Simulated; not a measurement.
## Ga$_{27}$Sb$_{26}$ (charge +2): single-point calculation (part 1 of 2)

The run: single-point calculation of Ga$_{27}$Sb$_{26}$ (defect cell, 53 atoms in the cell, total charge +2). Method and program: DFT PBE, scalar-relativistic, plane waves, PAW, spin-polarised.

The structure derives from an entry of the Crystallography Open Database.

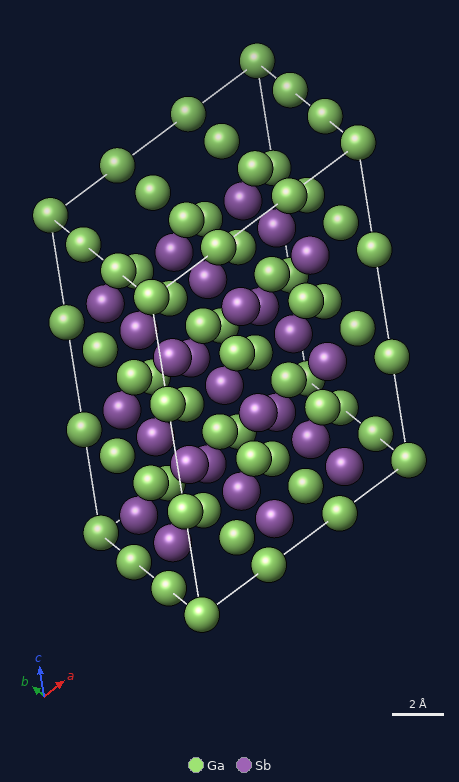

The input geometry (spheres-only view of the cell of the calculation, seen slightly off an axis). An atom can appear more than once, as a periodic image.

### Input
```yaml
crystal:
  lattice:
    - [0.0, 9.177, 9.177]
    - [9.177, 0.0, 9.177]
    - [9.177, 9.177, 0.0]
  atoms:
    - { symbol: Ga, position: [0.0036335484, 0.0020242107, 0.0023178048], spin: 0.2 }
    - { symbol: Ga, position: [0.0022625478, 0.0020448359, 0.3279751507], spin: 0.2 }
    - { symbol: Ga, position: [-0.0012780953, -0.0014012755, 0.6682515946] }
    - { symbol: Ga, position: [0.0022606352, 0.3264280537, 0.0025871775], spin: 0.2 }
    - { symbol: Ga, position: [-0.0003263278, 0.3341222561, 0.3338275976] }
    - { symbol: Ga, position: [-0.0001348948, 0.3337971086, 0.6662422818] }
    - { symbol: Ga, position: [-0.0010724556, 0.6677876624, -0.001404086] }
    - { symbol: Ga, position: [-0.0002334204, 0.6661927565, 0.3335518159] }
    - { symbol: Ga, position: [-0.0009696142, 0.6680263503, 0.6675994902] }
    - { symbol: Ga, position: [0.3272018043, 0.0015702747, 0.0021052319], spin: 0.2 }
    - { symbol: Ga, position: [0.3340930622, -0.0005679671, 0.3338501612] }
    - { symbol: Ga, position: [0.3340040099, -0.0004830368, 0.6658928392] }
    - { symbol: Ga, position: [0.3339391083, 0.3335029512, -0.0004243933] }
    - { symbol: Ga, position: [0.3333214751, 0.3333167505, 0.3333031461] }
    - { symbol: Ga, position: [0.3336222977, 0.333908178, 0.6663496415] }
    - { symbol: Ga, position: [0.334075918, 0.6655392654, -0.0004159009] }
    - { symbol: Ga, position: [0.3339817777, 0.6660739119, 0.333882258] }
    - { symbol: Ga, position: [0.3344664333, 0.6662969722, 0.6664328102] }
    - { symbol: Ga, position: [0.6678568177, -0.0012830039, -0.0009068328] }
    - { symbol: Ga, position: [0.6667102168, -0.0004913756, 0.333483451] }
    - { symbol: Ga, position: [0.6679434212, -0.0012588712, 0.6681372211] }
    - { symbol: Ga, position: [0.6665666521, 0.3333358138, -0.0004088561] }
    - { symbol: Ga, position: [0.6660805748, 0.3339986847, 0.333954411] }
    - { symbol: Ga, position: [0.6666039816, 0.3341861183, 0.6663720878] }
    - { symbol: Ga, position: [0.6681190864, 0.6679844876, -0.0013440855] }
    - { symbol: Ga, position: [0.6665244507, 0.6662889038, 0.334326826] }
    - { symbol: Ga, position: [0.6664905972, 0.6663054252, 0.6664537496] }
    - { symbol: Sb, position: [0.0838893316, 0.0838803584, 0.4148683137] }
    - { symbol: Sb, position: [0.0837868502, 0.0834930516, 0.7516264612] }
    - { symbol: Sb, position: [0.0837079849, 0.4144093379, 0.0837046571] }
    - { symbol: Sb, position: [0.0834289033, 0.4168246813, 0.4167269723] }
    - { symbol: Sb, position: [0.0834900122, 0.414483222, 0.7521349453] }
    - { symbol: Sb, position: [0.0839523459, 0.7513359428, 0.083453496] }
    - { symbol: Sb, position: [0.0838279173, 0.7516921519, 0.4142344021] }
    - { symbol: Sb, position: [0.0841400745, 0.7497170802, 0.749740959] }
    - { symbol: Sb, position: [0.4143102751, 0.0833788679, 0.0837342123] }
    - { symbol: Sb, position: [0.4170763805, 0.083377766, 0.4163820223] }
    - { symbol: Sb, position: [0.4145310366, 0.0835745603, 0.7516012097] }
    - { symbol: Sb, position: [0.4169761165, 0.4160766203, 0.0834020832] }
    - { symbol: Sb, position: [0.4165056922, 0.4166379547, 0.4167786042] }
    - { symbol: Sb, position: [0.4170460378, 0.4166966145, 0.7498519752] }
    - { symbol: Sb, position: [0.4147232208, 0.7510708116, 0.0836971917] }
    - { symbol: Sb, position: [0.4169736874, 0.7497665756, 0.4168841062] }
    - { symbol: Sb, position: [0.4169966991, 0.7498043405, 0.7498947719] }
    - { symbol: Sb, position: [0.7528450384, 0.0831669495, 0.0832962139] }
    - { symbol: Sb, position: [0.7517355304, 0.0836933769, 0.4146081867] }
    - { symbol: Sb, position: [0.7498140939, 0.083827225, 0.7501092433] }
    - { symbol: Sb, position: [0.7516425066, 0.4145059903, 0.0837338302] }
    - { symbol: Sb, position: [0.7500006928, 0.4168168805, 0.4168547423] }
    - { symbol: Sb, position: [0.750119218, 0.4167264093, 0.7498665876] }
    - { symbol: Sb, position: [0.7499561489, 0.7497556773, 0.0840078837] }
    - { symbol: Sb, position: [0.750048759, 0.7498067838, 0.4168642465] }
    - { symbol: Sb, position: [0.750056409, 0.7497970458, 0.7497722632] }
magnetization:
  spin_polarized: true
total_charge: 2
basis:
  ecutwfc: 420
  fft_grid_basis: typed
kpoints:
  mp_grid: { grid: [1, 1, 1] }
hamiltonian:
  xc: pbe
  pseudopotentials: { kind: paw }
scf:
  occupations: { method: gaussian, width: 0.05 }
output:
  forces: true
  stress: false
  eigenvalues: true
  bader: true
  write_density: true
  volumetric_format: npy
  populations: true
```

Run on 8 threads of Arm Neoverse N1, 98 GiB of memory available, shared host.

Launch command:
```bash
dft run input.yaml --threads 8 --pin off --max-ram 16384MiB --backend cpu --events-out ev --progress --plain --runs-dir out
```

### What the program printed
```
Engine: dft, aarch64-unknown-linux-gnu
Pseudopotentials: kind: paw
Pseudopotential: Ga, paw, valence charge 13, recommended cutoff 420 eV (normal), Ga.paw
Pseudopotential: Sb, paw, valence charge 15, recommended cutoff 420 eV (normal), Sb.paw
Functional definition: PBE
  parameter kappa = 0.804
  parameter beta = 0.06672455060314922
  exchange = pbe_x(kappa = kappa, mu = beta*pi^2/3)
  correlation = pbe_c(beta = beta)
Crystal: 53 atoms, lattice volume = 1545.725 Å³
Basis set: ecut = 420 eV, 30395 PW (Γ), exchange–correlation on 180×180×180 points (8 copies of the dense FFT grid, shifted against one another)
Bands: 444, of which v1, the nominal top of the filled ones, is band 370 counted from 1 (369 counted from 0)
Symmetry: 1 space group operations
Space group: P1 (ITA 1), of the structure as read, at distance tolerance 1.2e-4 Å
Magnetic group: BNS 1.1 (UNI 1), of the structure as read, at distance tolerance 1.2e-4 Å
k-points: 1
Non-local potential: Ga, projectors of the file, l = 0: 2, l = 1: 2, l = 2: 3, l = 3: 1
Non-local potential: Sb, projectors of the file, l = 0: 2, l = 1: 2, l = 2: 2, l = 3: 2
PAW form: soft (Blöchl's): semilocal exchange-correlation on the pseudo side does not see the compensation charge
PAW one-centre angular grid: Ga, 590 points (default); XC on 64 Gauss nodes
PAW one-centre angular grid: Sb, 590 points (default); XC on 64 Gauss nodes
Initial density: superposition of atomic densities (chi_scale 0.1, normalization cell)
Starting moments: Σ|m| = 0.8 μB on 4 of 53 sites
Initial wavefunctions: pseudopotential atomic-orbital guess
Functional: x = pbe(κ = 0.804, μ = 0.2195149727645171), c = pbe(β = 0.06672455060314922)
iter 1 solved again at ethr=2.12e-3 eV; its pass at ethr=3.10e-3 eV (dr2=1.56e1 eV) is discarded
SCF iter   1: F=—  HF=-270748.022016 eV  |F-HF|=—  |Δ(HF+E_count)|=         —  Δρ=1.72e-2 (↑1.62e-2 ↓1.72e-2)  dr2=1.56e1  dr2_m=3.21e-1  M=0.066 μB ∫|m|=0.104 μB  β_m=0.30  ethr=2.12e-3  ⟨swp⟩=2.0  Hψ=4296  notcnv=0
preconditioner: auto → Resta (q_TF=auto, 2.413 Å⁻¹)  ε∞=3.3  [insulator: Δε(μ)=0.382 eV  Ē_g=13.660 eV  σ=0.050 eV  W_gap=0.82  n_scr=338 (ndim 8)  ℏωp=20.7 eV  f_vac=0.014  D(μ)=42.36/eV (n_scr^D=282)  ε∞_Penn≈3.3]
spin=Collinear: Resta preconditioning applied to the charge; magnetization (m = ρ↑ − ρ↓) channel mixes plain (no charge-response kernel on spin).
SCF iter   2: F=—  HF=-270746.642942 eV  |F-HF|=—  |Δ(HF+E_count)|=    1.38e0  Δρ=1.28e-2 (↑1.21e-2 ↓1.28e-2)  dr2=8.43e0  dr2_m=1.60e-1  M=0.062 μB ∫|m|=0.091 μB  β_m=0.30  ethr=2.11e-3  ⟨swp⟩=2.0  Hψ=980  notcnv=0
SCF iter   3: F=—  HF=-270745.414458 eV  |F-HF|=—  |Δ(HF+E_count)|=    1.23e0  Δρ=3.36e-3 (↑3.36e-3 ↓3.29e-3)  dr2=9.34e-1  dr2_m=7.94e-2  M=0.069 μB ∫|m|=0.089 μB  β_m=0.30  ethr=1.14e-3  ⟨swp⟩=3.0  Hψ=1126  notcnv=0  defer=132
SCF iter   4: F=—  HF=-270745.446834 eV  |F-HF|=—  |Δ(HF+E_count)|=   3.24e-2  Δρ=2.17e-3 (↑2.17e-3 ↓1.79e-3)  dr2=1.69e-1  dr2_m=3.95e-2  M=0.054 μB ∫|m|=0.070 μB  β_m=0.30  ethr=1.26e-4  ⟨swp⟩=3.0  Hψ=942  notcnv=0  defer=132
SCF iter   5: F=—  HF=-270745.469192 eV  |F-HF|=—  |Δ(HF+E_count)|=   2.24e-2  Δρ=1.59e-3 (↑1.59e-3 ↓1.40e-3)  dr2=5.52e-2  dr2_m=1.96e-2  M=0.048 μB ∫|m|=0.061 μB  β_m=0.30  ethr=2.29e-5  ⟨swp⟩=1.5  Hψ=1038  notcnv=0  defer=132
SCF iter   6: F=—  HF=-270745.529577 eV  |F-HF|=—  |Δ(HF+E_count)|=   6.04e-2  Δρ=9.30e-4 (↑8.46e-4 ↓9.30e-4)  dr2=6.52e-3  dr2_m=9.78e-3  M=0.042 μB ∫|m|=0.052 μB  β_m=0.30  ethr=7.47e-6  ⟨swp⟩=2.0  Hψ=1252  notcnv=0  defer=132
SCF iter   7: F=—  HF=-270745.538668 eV  |F-HF|=—  |Δ(HF+E_count)|=   9.09e-3  Δρ=6.22e-4 (↑6.22e-4 ↓5.80e-4)  dr2=1.10e-3  dr2_m=4.86e-3  M=0.037 μB ∫|m|=0.045 μB  β_m=0.30  ethr=8.82e-7  ⟨swp⟩=2.0  Hψ=1236  notcnv=0  defer=132
Mixer restart at iter 7: flushing history
spin-set hold released at iteration 7 (site moments contracting): the magnetisation degrees of freedom join the quasi-Newton model from the next iteration; the mixer history was flushed
SCF iter   8: F=—  HF=-270745.539945 eV  |F-HF|=—  |Δ(HF+E_count)|=   1.28e-3  Δρ=4.32e-4 (↑4.32e-4 ↓4.20e-4)  dr2=6.66e-4  dr2_m=2.42e-3  M=0.032 μB ∫|m|=0.039 μB  β_m=0.65  ethr=1.49e-7  ⟨swp⟩=2.0  Hψ=1018  notcnv=0  defer=132
SCF iter   9: F=—  HF=-270745.542296 eV  |F-HF|=—  |Δ(HF+E_count)|=   2.35e-3  Δρ=3.46e-5 (↑3.31e-5 ↓3.46e-5)  dr2=8.52e-5  dr2_m=7.97e-7  M=0.017 μB ∫|m|=0.019 μB  β_m=0.59  ethr=9.01e-8  ⟨swp⟩=2.0  Hψ=1101  notcnv=0  defer=132
SCF iter  10: F=—  HF=-270745.542955 eV  |F-HF|=—  |Δ(HF+E_count)|=   6.58e-4  Δρ=1.94e-5 (↑1.93e-5 ↓1.94e-5)  dr2=3.25e-5  dr2_m=8.47e-7  M=0.014 μB ∫|m|=0.016 μB  β_m=0.79  ethr=1.15e-8  ⟨swp⟩=2.0  Hψ=1236  notcnv=0  defer=132
SCF iter  11: F=—  HF=-270745.543063 eV  |F-HF|=—  |Δ(HF+E_count)|=   1.08e-4  Δρ=8.19e-6 (↑8.15e-6 ↓8.19e-6)  dr2=9.93e-6  dr2_m=1.36e-7  M=0.008 μB ∫|m|=0.009 μB  β_m=0.81  ethr=4.40e-9  ⟨swp⟩=2.0  Hψ=1236  notcnv=0  defer=132
SCF iter  12: F=—  HF=-270745.543078 eV  |F-HF|=—  |Δ(HF+E_count)|=   1.45e-5  Δρ=3.15e-6 (↑2.40e-6 ↓3.15e-6)  dr2=8.55e-7  dr2_m=3.34e-8  M=0.005 μB ∫|m|=0.005 μB  β_m=0.80  ethr=1.34e-9  ⟨swp⟩=2.0  Hψ=1101  notcnv=0  defer=132
SCF iter  13: F=-270745.543078 eV  HF=-270745.543078 eV  |F-HF|=9.14e-9  |Δ(HF+E_count)|=   6.76e-7  Δρ=1.30e-6 (↑9.01e-7 ↓1.30e-6)  dr2=3.98e-8  dr2_m=1.33e-8  M=0.003 μB ∫|m|=0.003 μB  ethr=1.35e-11  ⟨swp⟩=11.0  Hψ=5250  notcnv=0
SCF 1 converged in 13 iterations: F = -270745.543078 eV  dr2 = 3.98e-8
  greatest PAW one-centre occupation: 0.995 electrons in one spin orbital (limit 2), on the Sb atom at site 32 (counted from 0), in its partial waves of l = 2
```

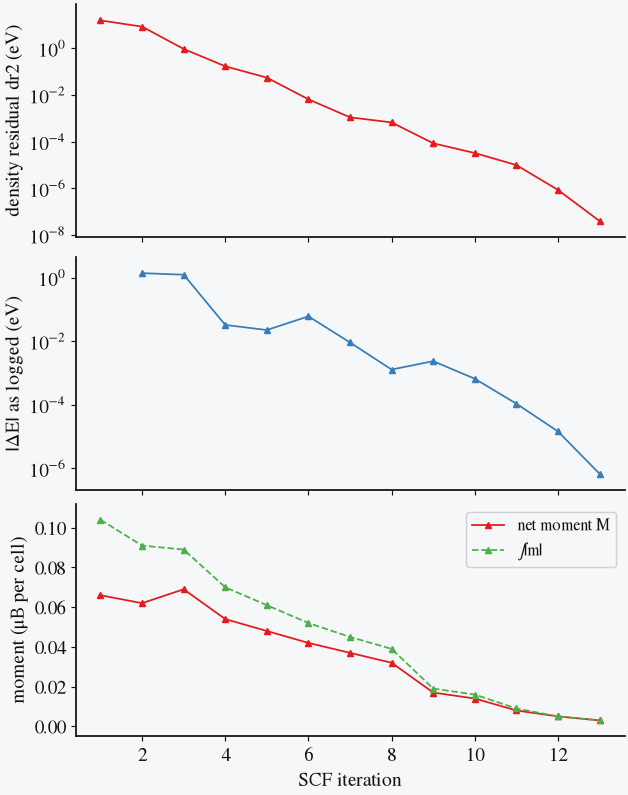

Convergence of the self-consistent field: density residual dr2, size of the energy change and magnetic moment against the SCF iteration. The residual falls at every step. The net moment stays at 0.0 μB per cell, and ∫|m| falls to zero.

```
WARN: the starting moments were not kept: the SCF closed with an absolute magnetisation of 3.0e-3 μB, where they sum to 0.8 μB in size (4 sites). That is at most 0.1 of that sum. Measured as dr2_m measures the in/out step, that magnetisation stands 3.9e-8 eV from none, at or under the dr2_threshold of 1.0e-7 eV: it is no larger than a step whose dr2_m would equal this threshold. The system may hold no moment; this SCF shows only that its start led to no more than that. To try another start: raise the starting moments (crystal.atoms[].spin, magnetization.per_species, magnetization.initial_magnetization, or on a non-collinear deck that types none of these the spinor_matrix: blocks that start its atoms; where the total moment is fixed, keep their sum and leave initial_magnetization as it is; typed ones take the place of any that the run laid by itself, positive ones on a crystal's lanthanoids without a Hubbard term where scf.initial_density.shell_occupations: [] is typed) or, if the notice of its spin-set hold's release reads "site moments contracting" or "site moments show no strong build", lengthen the hold (scf.mixing.spin_hold: { on: { confirm: 4 } }). Each may lead to a state that holds a moment. A second SCF, from the converged charge density, with the starting moments and any scf.initial_density.shell_occupations laid on it anew, would have followed, and was not run: the deck does not ask for one (magnetization.retry_lost_moments is false, the default). To let it run, set magnetization.retry_lost_moments: true and run the deck again, where that key's refused combinations let it; where memory then withholds it, that run's warning says so.
SCF converged after 13 iterations
Magnetization: 0.0028 μB (369.5014 up, 369.4986 down)
Absolute magnetization: 0.0031 μB (∫|ρ↑−ρ↓|, with the PAW one-centre terms)
Spin contamination: 0.0000 ħ² per cell (⟨S²⟩ above its minimum at these occupations)
Per-site moments (μB) at R_I (Å): [(1.906197176248613e-5, 1.0961081764486926), (2.1533205468302774e-5, 1.0944054487608152), (-3.1343990895540036e-6, 1.0879552903954568), (2.0069934818786515e-5, 1.0949652219662842), (1.4476047800245453e-5, 1.0899769459771689), (1.4973488975792147e-5, 1.0906662333765689), (-3.035567388904969e-6, 1.0878288430331633), (1.4687632103567275e-5, 1.0900253396122275), (-3.1280940197228115e-6, 1.0882036178690868), (2.0790645380918296e-5, 1.0951254247652507), (1.4527296110258241e-5, 1.0904337607050132), (1.498799885344588e-5, 1.0906505487151015), (1.474402251783798e-5, 1.0903283282135519), (2.8867625727517204e-5, 1.0923148861710528), (1.4856190611315692e-5, 1.090914158439947), (1.4906463653069942e-5, 1.0904389027657344), (1.455550020313993e-5, 1.0903257473516716), (1.1946175500396075e-5, 1.0905999932942718), (-3.0119810093857686e-6, 1.088279888315444), (1.491541751180698e-5, 1.091187046236728), (-3.1773328115344542e-6, 1.088144934530312), (1.5104283150858637e-5, 1.0909975135287933), (1.4711506002551893e-5, 1.0909335326749858), (1.209866064669665e-5, 1.0906765032061632), (-3.1094621352384538e-6, 1.087950301245147), (1.179332541158845e-5, 1.0904793787777887), (1.2282618324940506e-5, 1.0905747777043806), (2.7474022407455023e-5, 1.0937299450517148), (2.764728004432405e-5, 1.0938252207598327), (2.825089398397321e-5, 1.093424640234895), (3.692217954175135e-5, 1.0899769459771689), (2.7090736611794645e-5, 1.09345204382268), (2.8280387858761957e-5, 1.0932823937841227), (2.6961419743214315e-5, 1.0935530015573174), (4.1608020118570274e-5, 1.0878288430331633), (2.7888718530100004e-5, 1.0934011654065867), (3.6769272616304415e-5, 1.0904337607050132), (2.6763923770652686e-5, 1.0941558093443504), (3.74498304885988e-5, 1.0903283282135519), (3.6282348228738084e-5, 1.0903257473516716), (6.478821755394181e-5, 1.090855564582667), (2.7400261319852918e-5, 1.0936624713628904), (6.457072319273547e-5, 1.0908151875992096), (6.470803023703598e-5, 1.0905747777043806), (2.8193596901179735e-5, 1.0936440545214683), (2.6860689912056677e-5, 1.0942028624112865), (4.166113268427648e-5, 1.0880596484962883), (2.768084456022461e-5, 1.0938366467557266), (6.468060537541852e-5, 1.0904793787777887), (6.503142468632717e-5, 1.0908205150274621), (4.2113127929168115e-5, 1.088279888315444), (6.491175382613587e-5, 1.0909499812862269), (4.1296124597642004e-5, 1.087950301245147)]
Free energy (F): -270745.543078 eV
Harris-Foulkes:  -270745.543078 eV  (|F-HF|=9.14e-9)
Internal energy: -270745.490082 eV  (E = F + TS)
```

Timing: the run behind this (53 atoms in its input) took 3.1 min (wall time) on 8 threads of Arm Neoverse N1. The machine was shared, and the program was a development build.
